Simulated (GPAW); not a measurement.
Consider S on a Se site in Cu2Se.

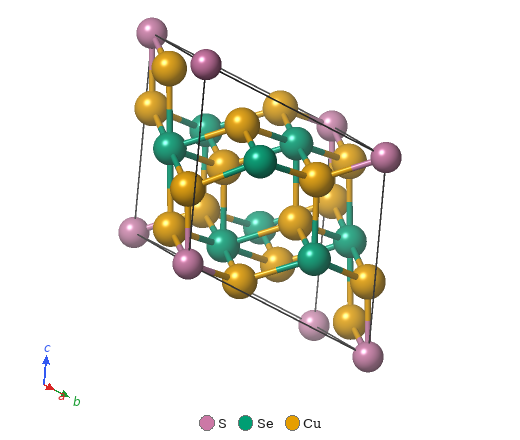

The structure (sulfur pink, selenium teal, copper orange). Bonds to atoms that aren't drawn are left out. Some periodic images of atoms are drawn too.

```xyz
18
Lattice="2.9010 5.8020 2.9010 5.8020 -2.9010 -2.9010 -2.9010 5.8020 -2.9010" Properties=species:S:1:pos:R:3 pbc="T T T"
S     5.8012    8.6977   -2.9001
Se    2.8740    2.9013    0.0156
Se    5.7963    5.8025   -0.0066
Se    2.8949    8.6977   -0.0132
Se    2.9013    5.7931   -2.9256
Se    5.7975    2.8955   -2.9017
Cu    4.2918    4.2811   -4.4060
Cu    4.2789    4.4220    1.5109
Cu    4.3455    1.4659   -1.4370
Cu    1.4557    4.3501   -1.4503
Cu    4.4034    7.3003   -1.5170
Cu    7.3149    4.2743   -1.3798
Cu   -1.5106    4.4139   -1.5176
Cu    1.4527    7.2491   -1.4553
Cu    1.5154    4.2690   -4.4228
Cu    1.3778    1.3811   -1.3784
Cu    4.3462    4.3455   -1.4423
Cu    7.3185    1.5278   -1.3644
```

Absorber: atom 1, with 1 Cu at 2.38 Å, 4 Cu at 2.39 Å, 1 Cu at 2.40 Å and 2 Cu at 2.41 Å (cubic; the defect atom itself). Method: GPAW, PBE, excited-electron core hole (neutral cell), 18-atom cell with 7.1 Å between holes, 3×3×3 k points, dipole transitions, Gaussian full width 0.9 eV up to 4 eV, rising linearly to 3.5 eV at 25 eV.

**Question.** Predict the near-edge structure at the S K edge.

Main maxima up to 24 eV above the zero (height): 1.2 eV (1.30), 3.5 eV (2.88), 6.8 eV (1.05), 12.3 eV (1.12) and 23.1 eV (0.85). A K edge sees empty p states on the absorber. The total-energy difference is 2484.49 eV. One term is added: -16.94 eV, since the hole is spin-paired here and a spin-polarised one costs that much less in the free atom (computed apart). The photon energy is then 2467.55 eV. The functional leaves an error of a few eV in such absolute values.

The S K spectrum (energy from the lowest empty level; intensity scaled to a mean of 1 over the first 20 eV):

```csv
E (eV),isotropic,ε ∥ x,ε ∥ y
-2.0,0.00,0.00,0.00
-0.5,0.08,0.09,0.06
1.0,1.22,1.29,1.12
2.5,1.72,1.68,1.82
4.0,2.16,2.22,2.04
5.5,1.06,1.04,1.09
7.0,1.03,1.07,0.97
8.5,0.64,0.64,0.65
10.0,0.58,0.56,0.61
11.5,1.00,1.02,0.95
13.0,1.04,1.03,1.07
14.5,0.84,0.84,0.82
16.0,0.69,0.68,0.71
17.5,0.65,0.67,0.60
19.0,0.70,0.69,0.71
20.5,0.72,0.72,0.73
22.0,0.80,0.79,0.81
23.5,0.85,0.84,0.85
25.0,0.72,0.72,0.72
```

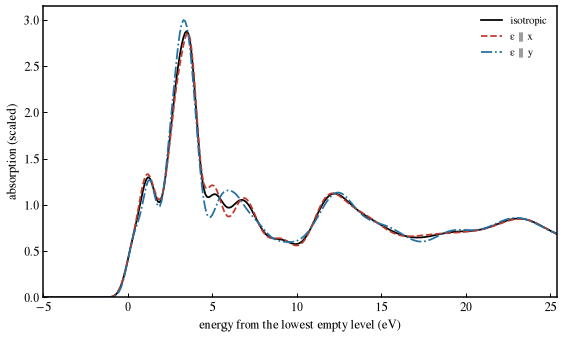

The S K edge.

The cell shows no gap over 0.35 eV; the host's own band filling, the defect's levels or the functional may be the cause. In so small a cell the defects form an ordered array, and no site is far from one. The mesh is coarse (0.36 Å⁻¹ between points), so small maxima may be mesh ripples. Lifetime broadening is put in by hand, and intensities beyond about 20 eV depend on it and on the partial waves.

Wall times of the underlying runs (GPAW, PBE, Cu12Se5S, 18 atoms, cutoff 400 eV), all on 4 MPI ranks of Arm Neoverse V1, shared host:

| run | k-mesh | spectrum's k-mesh | empty bands | core hole | wall time |
| --- | --- | --- | --- | --- | --- |
| SCF | 3×3×3 | – | – | – | 96 s |
| core-level spectrum | 2×3×3 | 3×3×3 | 138 | XCH | 4.1 min |

[Banner, clock and machine lines of the logs are left out without a mark of their own.]

[Logs are printed without paths, hosts, clocks, repeated set-up lines and the standing remarks that a program may print on its own settings, such as how far it seeks lower states.]

[Hosts, paths, dates, database ids (printed as entryN), source tags and the programs' standing remarks are cut or masked in the printed files.]

[Lists of maxima count a maximum above −3 eV only where it reaches 4 % of the highest in the window and stands out from its surroundings by 2 % of it (1.5 % where it reaches 55 %); shoulders and weaker maxima are passed over, and of the rest the first, up to two pre-edge ones and the few strongest are named.]
